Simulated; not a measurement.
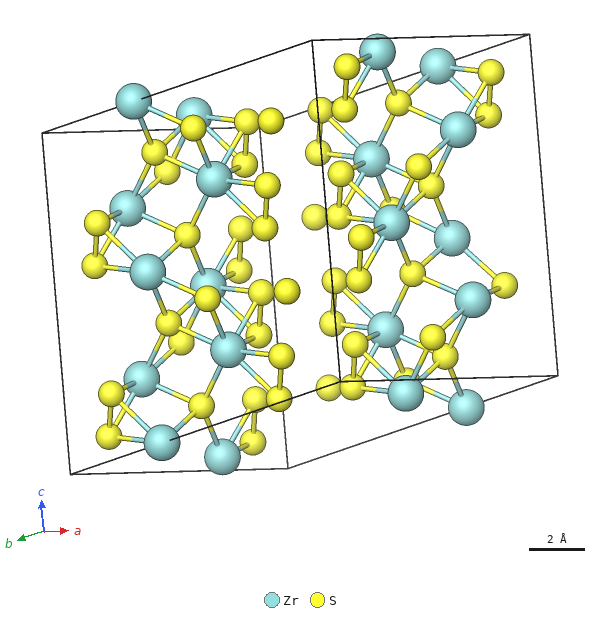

The input geometry (ball-and-stick view of the cell of the calculation, seen at an oblique angle). An atom can appear more than once, as a periodic image.

Geometry relaxation, with input and output: Zr₁₆S₄₇ (part 1 of 3)

The run: geometry relaxation of Zr₁₆S₄₇ (defect cell, 63 atoms in the cell). Method and program: DFT PBE, scalar-relativistic, plane waves, PAW, spin-polarised.

The structure derives from a Materials Project entry.

## The input
```yaml
crystal:
  lattice:
    - [-3.990267, 3.651625, -9.120816]
    - [-6.366702, 3.651625, 9.120816]
    - [10.356969, 7.303249, 0.0]
  atoms:
    - { symbol: Zr, position: [0.790417, 0.442203, 0.25869] }
    - { symbol: Zr, position: [0.290417, 0.942203, 0.25869] }
    - { symbol: Zr, position: [0.040417, 0.692203, 0.50869] }
    - { symbol: Zr, position: [0.540417, 0.192203, 0.50869] }
    - { symbol: Zr, position: [0.290417, 0.942203, 0.75869] }
    - { symbol: Zr, position: [0.790417, 0.442203, 0.75869] }
    - { symbol: Zr, position: [0.540417, 0.192203, 0.00869] }
    - { symbol: Zr, position: [0.040417, 0.692203, 0.00869] }
    - { symbol: Zr, position: [0.7075009742, 0.0536796867, 0.2420003438], spin: 0.5 }
    - { symbol: Zr, position: [0.209583, 0.557797, 0.24131] }
    - { symbol: Zr, position: [0.9548974858, 0.3047569379, 0.4866521146], spin: 0.5 }
    - { symbol: Zr, position: [0.459583, 0.807797, 0.49131] }
    - { symbol: Zr, position: [0.209583, 0.557797, 0.74131] }
    - { symbol: Zr, position: [0.709583, 0.057797, 0.74131] }
    - { symbol: Zr, position: [0.459583, 0.807797, 0.99131] }
    - { symbol: Zr, position: [0.959583, 0.307797, 0.99131] }
    - { symbol: S, position: [0.380981, 0.556887, 0.406066] }
    - { symbol: S, position: [0.130981, 0.306887, 0.656066] }
    - { symbol: S, position: [0.630981, 0.806887, 0.656066] }
    - { symbol: S, position: [0.380981, 0.556887, 0.906066] }
    - { symbol: S, position: [0.880981, 0.056887, 0.906066] }
    - { symbol: S, position: [0.630981, 0.806887, 0.156066] }
    - { symbol: S, position: [0.130981, 0.306887, 0.156066] }
    - { symbol: S, position: [0.619019, 0.443113, 0.093934] }
    - { symbol: S, position: [0.119019, 0.943113, 0.093934] }
    - { symbol: S, position: [0.869019, 0.693113, 0.343934] }
    - { symbol: S, position: [0.369019, 0.193113, 0.343934] }
    - { symbol: S, position: [0.119019, 0.943113, 0.593934] }
    - { symbol: S, position: [0.619019, 0.443113, 0.593934] }
    - { symbol: S, position: [0.369019, 0.193113, 0.843934] }
    - { symbol: S, position: [0.869019, 0.693113, 0.843934] }
    - { symbol: S, position: [0.779431, 0.226637, 0.121966] }
    - { symbol: S, position: [0.279431, 0.726637, 0.121966] }
    - { symbol: S, position: [0.029431, 0.476637, 0.371966] }
    - { symbol: S, position: [0.529431, 0.976637, 0.371966] }
    - { symbol: S, position: [0.279431, 0.726637, 0.621966] }
    - { symbol: S, position: [0.779431, 0.226637, 0.621966] }
    - { symbol: S, position: [0.529431, 0.976637, 0.871966] }
    - { symbol: S, position: [0.029431, 0.476637, 0.871966] }
    - { symbol: S, position: [0.720569, 0.273363, 0.378034] }
    - { symbol: S, position: [0.220569, 0.773363, 0.378034] }
    - { symbol: S, position: [0.970569, 0.523363, 0.628034] }
    - { symbol: S, position: [0.470569, 0.023363, 0.628034] }
    - { symbol: S, position: [0.220569, 0.773363, 0.878034] }
    - { symbol: S, position: [0.720569, 0.273363, 0.878034] }
    - { symbol: S, position: [0.470569, 0.023363, 0.128034] }
    - { symbol: S, position: [0.970569, 0.523363, 0.128034] }
    - { symbol: S, position: [0.519748, 0.34356, 0.193346] }
    - { symbol: S, position: [0.019748, 0.84356, 0.193346] }
    - { symbol: S, position: [0.769748, 0.59356, 0.443346] }
    - { symbol: S, position: [0.269748, 0.09356, 0.443346] }
    - { symbol: S, position: [0.019748, 0.84356, 0.693346] }
    - { symbol: S, position: [0.519748, 0.34356, 0.693346] }
    - { symbol: S, position: [0.269748, 0.09356, 0.943346] }
    - { symbol: S, position: [0.769748, 0.59356, 0.943346] }
    - { symbol: S, position: [0.9868651775, 0.1545919884, 0.3068641355], spin: 0.5 }
    - { symbol: S, position: [0.480252, 0.65644, 0.306654] }
    - { symbol: S, position: [0.230252, 0.40644, 0.556654] }
    - { symbol: S, position: [0.7306484291, 0.905016788, 0.5591753727], spin: 0.5 }
    - { symbol: S, position: [0.480252, 0.65644, 0.806654] }
    - { symbol: S, position: [0.980252, 0.15644, 0.806654] }
    - { symbol: S, position: [0.730252, 0.90644, 0.056654] }
    - { symbol: S, position: [0.230252, 0.40644, 0.056654] }
magnetization:
  spin_polarized: true
basis:
  ecutwfc: 420
  fft_grid_basis: typed
kpoints:
  mp_grid: { grid: [1, 1, 1] }
hamiltonian:
  xc: pbe
  pseudopotentials: { kind: paw }
scf:
  occupations: { method: gaussian, width: 0.05 }
output:
  forces: true
  stress: false
  eigenvalues: false
  bader: false
  write_density: false
  volumetric_format: npy
  populations: true
relax:
  adjacent_minimum: "off"
  max_steps: 30
  f_tol: 0.05
```

Run on 8 threads of Arm Neoverse V2, 24 GiB of memory available, shared host.

Command:
```bash
dft run input.yaml --threads 8 --pin off --max-ram 16384MiB --backend cpu --events-out ev --progress --plain --runs-dir out
```

## Output
```
settings of this run that can trade accuracy for cost: output.eigenvalues: false. Do not mix this run's numbers with those of runs without the same settings; the input reference describes each key
Engine: dft, aarch64-unknown-linux-gnu
Pseudopotentials: kind: paw
Pseudopotential: Zr, paw, valence charge 12, recommended cutoff 420 eV (normal), Zr.paw
Pseudopotential: S, paw, valence charge 6, recommended cutoff 420 eV (normal), S.paw
Functional definition: PBE
  parameter kappa = 0.804
  parameter beta = 0.06672455060314922
  exchange = pbe_x(kappa = kappa, mu = beta*pi^2/3)
  correlation = pbe_c(beta = beta)
Crystal: 63 atoms, lattice volume = 1379.788 Å³
Basis set: ecut = 420 eV, 27007 PW (Γ), exchange–correlation on 144×160×180 points (8 copies of the dense FFT grid, shifted against one another)
Bands: 301, of which v1, the nominal top of the filled ones, is band 237 counted from 1 (236 counted from 0)
Symmetry: 1 space group operations
Space group: P1 (ITA 1), of the structure as read, at distance tolerance 1.1e-4 Å
Magnetic group: BNS 1.1 (UNI 1), of the structure as read, at distance tolerance 1.1e-4 Å
k-points: 1
Non-local potential: Zr, projectors of the file, l = 0: 3, l = 1: 2, l = 2: 2, l = 3: 2
Non-local potential: S, projectors of the file, l = 0: 2, l = 1: 2, l = 2: 2
PAW form: soft (Blöchl's): semilocal exchange-correlation on the pseudo side does not see the compensation charge
PAW one-centre angular grid: Zr, 590 points (default); XC on 64 Gauss nodes
PAW one-centre angular grid: S, 110 points (default); XC on 64 Gauss nodes
Initial density: superposition of atomic densities (chi_scale 0.1, normalization cell, long waves kept (reshape's long-wave potential 0.40 eV rms))
Starting moments: Σ|m| = 2 μB on 4 of 63 sites
Initial wavefunctions: pseudopotential atomic-orbital guess
Functional: x = pbe(κ = 0.804, μ = 0.2195149727645171), c = pbe(β = 0.06672455060314922)
SCF iter   1: F=—  HF=-109441.118305 eV  |F-HF|=—  |Δ(HF+E_count)|=         —  Δρ=2.45e-2 (↑2.44e-2 ↓2.45e-2)  dr2=1.77e2  dr2_m=1.03e-1  M=0.000 μB ∫|m|=0.808 μB  β_m=0.30  ethr=3.10e-3  ⟨swp⟩=6.0  Hψ=2455  notcnv=0  defer=1
Mixer restart at iter 1: flushing history
preconditioner: auto → Resta (q_TF=auto, 2.283 Å⁻¹)  ε∞=6.3  [insulator: Δε(μ)=0.403 eV  Ē_g=8.090 eV  σ=0.050 eV  W_gap=1.00  n_scr=284 (ndim 8)  ℏωp=18.6 eV  f_vac=0.015  D(μ)=0.00/eV (n_scr^D=0)  ε∞_Penn≈6.3]
spin=Collinear: Resta preconditioning applied to the charge; magnetization (m = ρ↑ − ρ↓) channel mixes plain (no charge-response kernel on spin).
SCF iter   2: F=—  HF=-109422.462658 eV  |F-HF|=—  |Δ(HF+E_count)|=    1.87e1  Δρ=1.48e-2 (↑1.47e-2 ↓1.48e-2)  dr2=4.03e1  dr2_m=6.07e-2  M=0.000 μB ∫|m|=0.588 μB  β_m=0.42  ethr=3.10e-3  ⟨swp⟩=3.0  Hψ=942  notcnv=0  defer=119
SCF iter   3: F=—  HF=-109415.978259 eV  |F-HF|=—  |Δ(HF+E_count)|=    6.48e0  Δρ=7.03e-3 (↑6.87e-3 ↓7.03e-3)  dr2=5.09e0  dr2_m=1.47e-2  M=0.000 μB ∫|m|=0.329 μB  β_m=0.55  ethr=3.10e-3  ⟨swp⟩=2.5  Hψ=864  notcnv=0  defer=119
SCF iter   4: F=—  HF=-109415.367102 eV  |F-HF|=—  |Δ(HF+E_count)|=   6.11e-1  Δρ=2.23e-3 (↑2.20e-3 ↓2.23e-3)  dr2=3.51e-1  dr2_m=8.59e-4  M=0.000 μB ∫|m|=0.122 μB  β_m=0.72  ethr=1.07e-3  ⟨swp⟩=5.0  Hψ=981  notcnv=0  defer=112
SCF iter   5: F=—  HF=-109415.401463 eV  |F-HF|=—  |Δ(HF+E_count)|=   3.44e-2  Δρ=6.37e-4 (↑6.37e-4 ↓6.36e-4)  dr2=2.52e-2  dr2_m=5.59e-5  M=0.000 μB ∫|m|=0.035 μB  β_m=0.85  ethr=7.40e-5  ⟨swp⟩=2.0  Hψ=963  notcnv=0  defer=112
SCF iter   6: F=—  HF=-109415.437993 eV  |F-HF|=—  |Δ(HF+E_count)|=         —  Δρ=2.04e-4 (↑1.99e-4 ↓2.04e-4)  dr2=5.75e-3  dr2_m=4.50e-6  M=0.000 μB ∫|m|=0.009 μB  β_m=0.85  ethr=5.33e-6  ⟨swp⟩=2.0  Hψ=886  notcnv=0  defer=112
SCF iter   7: F=—  HF=-109415.440987 eV  |F-HF|=—  |Δ(HF+E_count)|=   2.99e-3  Δρ=8.78e-5 (↑8.78e-5 ↓8.73e-5)  dr2=1.13e-3  dr2_m=4.09e-7  M=0.000 μB ∫|m|=0.003 μB  β_m=0.92  ethr=1.21e-6  ⟨swp⟩=2.0  Hψ=884  notcnv=0  defer=112
SCF iter   8: F=—  HF=-109415.442005 eV  |F-HF|=—  |Δ(HF+E_count)|=   1.02e-3  Δρ=5.11e-5 (↑5.11e-5 ↓5.07e-5)  dr2=4.78e-4  dr2_m=3.91e-8  M=0.000 μB ∫|m|=0.001 μB  β_m=0.88  ethr=2.38e-7  ⟨swp⟩=2.0  Hψ=886  notcnv=0  defer=112
SCF iter   9: F=—  HF=-109415.442161 eV  |F-HF|=—  |Δ(HF+E_count)|=   1.56e-4  Δρ=1.81e-5 (↑1.81e-5 ↓1.76e-5)  dr2=4.65e-5  dr2_m=2.18e-8  M=0.000 μB ∫|m|=0.000 μB  β_m=0.94  ethr=1.01e-7  ⟨swp⟩=2.0  Hψ=882  notcnv=0  defer=112
SCF iter  10: F=-109415.442197 eV  HF=-109415.442196 eV  |F-HF|=6.59e-7  |Δ(HF+E_count)|=   3.51e-5  Δρ=7.87e-6 (↑7.87e-6 ↓7.81e-6)  dr2=1.04e-5  dr2_m=1.63e-9  M=0.000 μB ∫|m|=0.000 μB  ethr=9.81e-9  ⟨swp⟩=2.0  Hψ=1664  notcnv=0
WARN: the starting moments were not kept: the SCF closed with an absolute magnetisation of 2.0e-4 μB, where they sum to 2 μB in size (4 sites). That is at most 0.1 of that sum. Measured as dr2_m measures the in/out step, that magnetisation stands 4.9e-10 eV from none, at or under the dr2_threshold of 6.3e-5 eV: it is no larger than a step whose dr2_m would equal this threshold. The system may hold no moment; this SCF shows only that its start led to no more than that. To try another start: raise the starting moments (crystal.atoms[].spin, magnetization.per_species, magnetization.initial_magnetization, or on a non-collinear deck that types none of these the spinor_matrix: blocks that start its atoms; where the total moment is fixed, keep their sum and leave initial_magnetization as it is; typed ones take the place of any that the run laid by itself, positive ones on a crystal's lanthanoids without a Hubbard term where scf.initial_density.shell_occupations: [] is typed) or, if the notice of its spin-set hold's release reads "site moments contracting" or "site moments show no strong build", lengthen the hold (scf.mixing.spin_hold: { on: { confirm: 4 } }). Each may lead to a state that holds a moment. A second SCF, from the converged charge density, with the starting moments and any scf.initial_density.shell_occupations laid on it anew, would have followed, and was not run: the deck does not ask for one (magnetization.retry_lost_moments is false, the default). To let it run, set magnetization.retry_lost_moments: true and run the deck again, where that key's refused combinations let it; where memory then withholds it, that run's warning says so.
SCF 1 converged in 10 iterations: F = -109415.442197 eV  dr2 = 1.04e-5
  greatest PAW one-centre occupation: 0.995 electrons in one spin orbital (limit 2), on the Zr atom at site 10 (counted from 0), in its partial waves of l = 0
relax step   1: F+E_penalty+E_count = -109415.44219676 eV  Δ(F+E_penalty+E_count) = +0.000e0 eV  max|allowed force component| = 1.780e0 eV/Å  Δτ_max = 0.0000 Å  (10 SCF iters, dr2 threshold 6.25e-5 eV, accepted)
Initial density: handed on by an earlier stage of this run
Starting moments: Σ|m| = 2 μB on 4 of 63 sites; this step starts from the density that it was given
Initial wavefunctions: those handed on with the density
iter 1 solved again at ethr=2.42e-5 eV; its pass at ethr=3.10e-3 eV (dr2=1.15e-1 eV) is discarded
```

The run behind this (63 atoms in its input) took 60 s on 8 threads of Arm Neoverse V2. The machine was shared with other jobs. The program was a development build.
